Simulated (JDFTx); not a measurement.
**Single-point calculation of GaAs**

- system: GaAs (4 atoms in the cell)
- method: Kohn-Sham DFT of a periodic cell, PBEsol, PseudoDojo-SR-PBEsol-0.4.1-standard, no spin polarisation (JDFTx 1.7.0 (patched build))

The structure derives from a Materials Project entry.

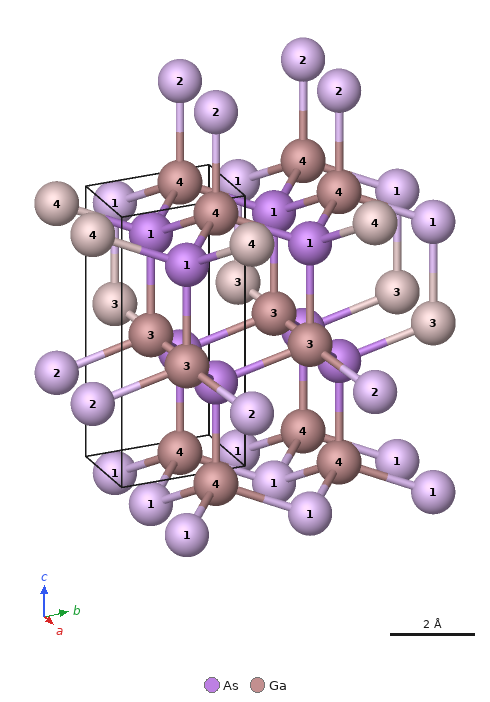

The structure as given in the input (ball-and-stick view of the cell of the calculation, repeated 2 × 2 × 1, seen slightly off an axis; neighbours outside the cell are drawn fainter; atoms are numbered from 1 in the order of the input). An atom can appear more than once, as a periodic image. Near neighbours in the periodic cell (some may lie outside the picture): As has 4 Ga at 2.45 to 2.46 Å; Ga has 4 As at 2.45 to 2.46 Å.

Input:
```
lattice \
    7.5467921916    -3.7733960958     0.0000000000 \
    0.0000000000     6.5357137549     0.0000000000 \
    0.0000000000     0.0000000000    12.4459425960
coords-type Lattice
ion As     0.6666666667     0.3333333333     0.8740159000 1
ion As     0.3333333333     0.6666666667     0.3740159000 1
ion Ga     0.6666666667     0.3333333333     0.4999841000 1
ion Ga     0.3333333333     0.6666666667     0.9999841000 1

ion-species pseudo/As.upf
ion-species pseudo/Ga.upf
elec-cutoff 42 336
elec-ex-corr gga-PBEsol
kpoint-folding 8 8 4
elec-smearing Fermi 0.0018374661
elec-n-bands 37
electronic-SCF nIterations 100 energyDiffThreshold 1e-09
electronic-minimize nIterations 30 energyDiffThreshold 1e-7
converge-empty-states yes
forces-output-coords Cartesian

dump-name run.$VAR
dump End Ecomponents EigStats BandEigs Kpoints Forces Stress
```

Run on 1 thread of Intel Xeon (Granite Rapids), 176 GiB of memory available, shared host.

Run as:
```bash
jdftx -c 1 -i GaAs.in -o GaAs.out
```

Log:
```
*************** JDFTx 1.7.0 (patched build) ***************

Input parsed successfully to the following command list (including defaults):
[... the input with its defaults ...]

---------- Setting up symmetries ----------

Found 24 point-group symmetries of the bravais lattice
Found 12 space-group symmetries with basis
Applied RMS atom displacement 4.35714e-10 bohrs to make symmetries exact.

---------- Initializing the Grid ----------
R =
[      7.54679      -3.7734            0  ]
[            0      6.53571            0  ]
[            0            0      12.4459  ]
unit cell volume = 613.88
G =
[   0.832564   0.480681         -0  ]
[          0   0.961362          0  ]
[          0         -0   0.504838  ]
Minimum fftbox size, Smin = [  64  64  104  ]
Chosen fftbox size, S = [  64  64  108  ]

---------- Initializing tighter grid for wavefunction operations ----------
R =
[      7.54679      -3.7734            0  ]
[            0      6.53571            0  ]
[            0            0      12.4459  ]
unit cell volume = 613.88
G =
[   0.832564   0.480681         -0  ]
[          0   0.961362          0  ]
[          0         -0   0.504838  ]
Minimum fftbox size, Smin = [  48  48  76  ]
Chosen fftbox size, S = [  48  48  80  ]

---------- Exchange Correlation functional ----------
Initalized PBEsol GGA exchange.
Initalized PBEsol GGA correlation.

---------- Setting up pseudopotentials ----------
Width of ionic core gaussian charges (only for fluid interactions / plotting) set to 0

Reading pseudopotential file 'pseudo/As.upf':
  'As' pseudopotential, 'PBESOL' functional
  Generated using ONCVPSP code by D. R. Hamann
  15 valence electrons, 3 orbitals, 6 projectors, 1001 radial grid points, with lMax = 2
    3D    l: 2   occupation: 10.0   eigenvalue: -1.493596
    4S    l: 0   occupation:  2.0   eigenvalue: -0.532985
    4P    l: 1   occupation:  3.0   eigenvalue: -0.190970
  Core radius for overlap checks: 1.74 bohrs.

Reading pseudopotential file 'pseudo/Ga.upf':
  'Ga' pseudopotential, 'PBESOL' functional
  Generated using ONCVPSP code by D. R. Hamann
  13 valence electrons, 3 orbitals, 6 projectors, 1001 radial grid points, with lMax = 2
    3D    l: 2   occupation: 10.0   eigenvalue: -0.704192
    4S    l: 0   occupation:  2.0   eigenvalue: -0.329374
    4P    l: 1   occupation:  1.0   eigenvalue: -0.094479
  Core radius for overlap checks: 1.84 bohrs.

Initialized 2 species with 4 total atoms.

Folded 1 k-points by 8x8x4 to 256 k-points.

---------- Setting up k-points, bands, fillings ----------
Adding inversion symmetry to k-mesh for non-inversion-symmetric unit cell.
Reduced to 30 k-points under symmetry.
Computing the number of bands and number of electrons
Calculating initial fillings.
nElectrons:  56.000000   nBands: 37   nStates: 30

----- Setting up reduced wavefunction bases (one per k-point) -----
average nbasis = 7979.301 , ideal nbasis = 7980.887

---------- Setting up ewald sum ----------
Optimum gaussian width for ewald sums = 2.691087 bohr.
Real space sum over 1089 unit cells with max indices [  5  5  4  ]
Reciprocal space sum over 2873 terms with max indices [  6  6  8  ]

---------- Allocating electronic variables ----------
Initializing wave functions:  linear combination of atomic orbitals
Note: number of bands (37) exceeds available atomic orbitals (36)
As pseudo-atom occupations:   s ( 2 )  p ( 3 )  d ( 10 )
Ga pseudo-atom occupations:   s ( 2 )  p ( 1 )  d ( 10 )
	FillingsUpdate:  mu: +0.336354724  nElectrons: 56.000000
LCAOMinimize: Iter:   0  F: -326.2009105223067991  |grad|_K:  9.022e-04  alpha:  1.000e+00
	FillingsUpdate:  mu: +0.329975579  nElectrons: 56.000000
LCAOMinimize: Iter:   1  F: -326.2095836131786086  |grad|_K:  2.317e-05  alpha:  5.081e-01  linmin: -1.015e-01  cgtest:  3.808e-01
LCAOMinimize: Encountered beta<0, resetting CG.
	FillingsUpdate:  mu: +0.330010143  nElectrons: 56.000000
LCAOMinimize: Iter:   2  F: -326.2095928968305429  |grad|_K:  5.378e-06  alpha:  8.402e-01  linmin: -1.128e-03  cgtest:  2.135e-02
	FillingsUpdate:  mu: +0.330058030  nElectrons: 56.000000
LCAOMinimize: Iter:   3  F: -326.2095932318434279  |grad|_K:  3.438e-07  alpha:  5.619e-01  linmin:  2.498e-06  cgtest: -7.243e-02
	FillingsUpdate:  mu: +0.330057660  nElectrons: 56.000000
LCAOMinimize: Iter:   4  F: -326.2095932339311730  |grad|_K:  4.728e-08  alpha:  8.600e-01  linmin:  9.088e-06  cgtest:  3.368e-04
LCAOMinimize: Converged (|Delta F|<1.000000e-06 for 2 iters).

-------- Electronic minimization -----------
Will mix electronic density at each iteration.
	FillingsUpdate:  mu: +0.330057660  nElectrons: 56.000000
	FillingsUpdate:  mu: +0.319107647  nElectrons: 56.000000
SCF: Cycle:  0   F: -326.292663247384951   dF: -8.307e-02   |Residual|: 6.553e-02   |deigs|: 6.636e-02
	FillingsUpdate:  mu: +0.321421874  nElectrons: 56.000000
SCF: Cycle:  1   F: -326.294892968239424   dF: -2.230e-03   |Residual|: 3.708e-02   |deigs|: 5.555e-03
	FillingsUpdate:  mu: +0.325587321  nElectrons: 56.000000
SCF: Cycle:  2   F: -326.295328414745939   dF: -4.354e-04   |Residual|: 5.946e-03   |deigs|: 4.629e-03
	FillingsUpdate:  mu: +0.325973104  nElectrons: 56.000000
SCF: Cycle:  3   F: -326.295349512771736   dF: -2.110e-05   |Residual|: 2.699e-03   |deigs|: 1.153e-03
	FillingsUpdate:  mu: +0.326555726  nElectrons: 56.000000
SCF: Cycle:  4   F: -326.295354706776095   dF: -5.194e-06   |Residual|: 9.617e-04   |deigs|: 7.416e-04
	FillingsUpdate:  mu: +0.326479597  nElectrons: 56.000000
SCF: Cycle:  5   F: -326.295355631075665   dF: -9.243e-07   |Residual|: 3.573e-04   |deigs|: 1.864e-04
	FillingsUpdate:  mu: +0.326552283  nElectrons: 56.000000
SCF: Cycle:  6   F: -326.295355956948299   dF: -3.259e-07   |Residual|: 9.302e-05   |deigs|: 8.935e-05
	FillingsUpdate:  mu: +0.326553516  nElectrons: 56.000000
SCF: Cycle:  7   F: -326.295356053935109   dF: -9.699e-08   |Residual|: 4.253e-05   |deigs|: 5.085e-05
	FillingsUpdate:  mu: +0.326559034  nElectrons: 56.000000
SCF: Cycle:  8   F: -326.295356093749092   dF: -3.981e-08   |Residual|: 1.847e-05   |deigs|: 4.521e-05
	FillingsUpdate:  mu: +0.326557739  nElectrons: 56.000000
SCF: Cycle:  9   F: -326.295356107930786   dF: -1.418e-08   |Residual|: 1.293e-05   |deigs|: 3.996e-05
	FillingsUpdate:  mu: +0.326557747  nElectrons: 56.000000
SCF: Cycle: 10   F: -326.295356114182596   dF: -6.252e-09   |Residual|: 3.821e-06   |deigs|: 3.685e-05
	FillingsUpdate:  mu: +0.326557448  nElectrons: 56.000000
SCF: Cycle: 11   F: -326.295356116672792   dF: -2.490e-09   |Residual|: 1.466e-06   |deigs|: 3.220e-05
	FillingsUpdate:  mu: +0.326557377  nElectrons: 56.000000
SCF: Cycle: 12   F: -326.295356117787321   dF: -1.115e-09   |Residual|: 7.071e-07   |deigs|: 2.928e-05
	FillingsUpdate:  mu: +0.326557375  nElectrons: 56.000000
SCF: Cycle: 13   F: -326.295356118219161   dF: -4.318e-10   |Residual|: 5.961e-07   |deigs|: 2.639e-05
	FillingsUpdate:  mu: +0.326557364  nElectrons: 56.000000
SCF: Cycle: 14   F: -326.295356118424195   dF: -2.050e-10   |Residual|: 3.437e-07   |deigs|: 6.625e-05
SCF: Converged (|Delta E|<1.000000e-09 for 2 iters).

Setting wave functions to eigenvectors of Hamiltonian
Converging empty states (this may take a while):
EmptyStates: None of the convergence criteria satisfied.
|deigs|: 3.689e-04

# Stress tensor in Cartesian coordinates [Eh/a0^3]:
[   6.5784e-06            0            0  ]
[            0   6.5784e-06            0  ]
[            0            0  1.11364e-05  ]

# Ionic positions in lattice coordinates:
ion As   0.666666666666667   0.333333333333333   0.874015900000000 1
ion As   0.333333333333333   0.666666666666667   0.374015900000000 1
ion Ga   0.666666666666667   0.333333333333333   0.499984100000000 1
ion Ga   0.333333333333333   0.666666666666667   0.999984100000000 1

# Forces in Cartesian coordinates:
force As   0.000000000000000   0.000000000000000  -0.000150963481144 1
force As   0.000000000000000   0.000000000000000  -0.000150963481144 1
force Ga   0.000000000000000  -0.000000000000000   0.000142836983991 1
force Ga   0.000000000000000  -0.000000000000000   0.000142836983991 1

# Energy components:
   Eewald =     -197.6432457547521437
       EH =      115.1244652304032599
     Eloc =     -290.6570954193058469
      Enl =     -180.5613380175366842
      Exc =      -88.4619416778623133
 Exc_core =       38.3178837119590909
       KE =      277.5859198417648486
-------------------------------------
     Etot =     -326.2953520853297960
       TS =        0.0000040330944146
-------------------------------------
        F =     -326.2953561184241948

IonicMinimize: Iter:   0  F: -326.295356118424195  |grad|_K:  8.481e-05
IonicMinimize: Converged (|grad|_K<1.000000e-04).

#--- Lowdin population analysis ---
# oxidation-state As -0.007 -0.007
# oxidation-state Ga +0.044 +0.044

Dumping 'run.eigStats' ...
	eMin: -0.979048 at state 0 ( [ +0.000000 +0.000000 +0.000000 ] spin 0 )
	HOMO: +0.318562 at state 0 ( [ +0.000000 +0.000000 +0.000000 ] spin 0 )
	mu  : +0.326557
	LUMO: +0.333141 at state 0 ( [ +0.000000 +0.000000 +0.000000 ] spin 0 )
	eMax: +0.713450 at state 14 ( [ +0.000000 +0.500000 +0.500000 ] spin 0 )
	HOMO-LUMO gap: +0.014579
	Optical gap  : +0.014579 at state 0 ( [ +0.000000 +0.000000 +0.000000 ] spin 0 )
WARNING: the last solve of the electrons (or of bands or displaced states from it) ended unconverged.
Done!
```

Results in brief:

```csv
quantity,value
outcome,converged
space group (tolerance 0.01 Å),P6₃mc (186)
electrons treated,56
free energy,−8878.9490 eV
Fermi energy,8.886 eV
gap on the k-point mesh,0.40 eV
pressure,−0.24 GPa
largest force (length of the vector),0.008 eV/Å
wall time,3.7 min
peak memory,0.5 GiB
```

Remarks:

Notes on the run: WARNING: the last solve of the electrons (or of bands or displaced states from it) ended unconverged.
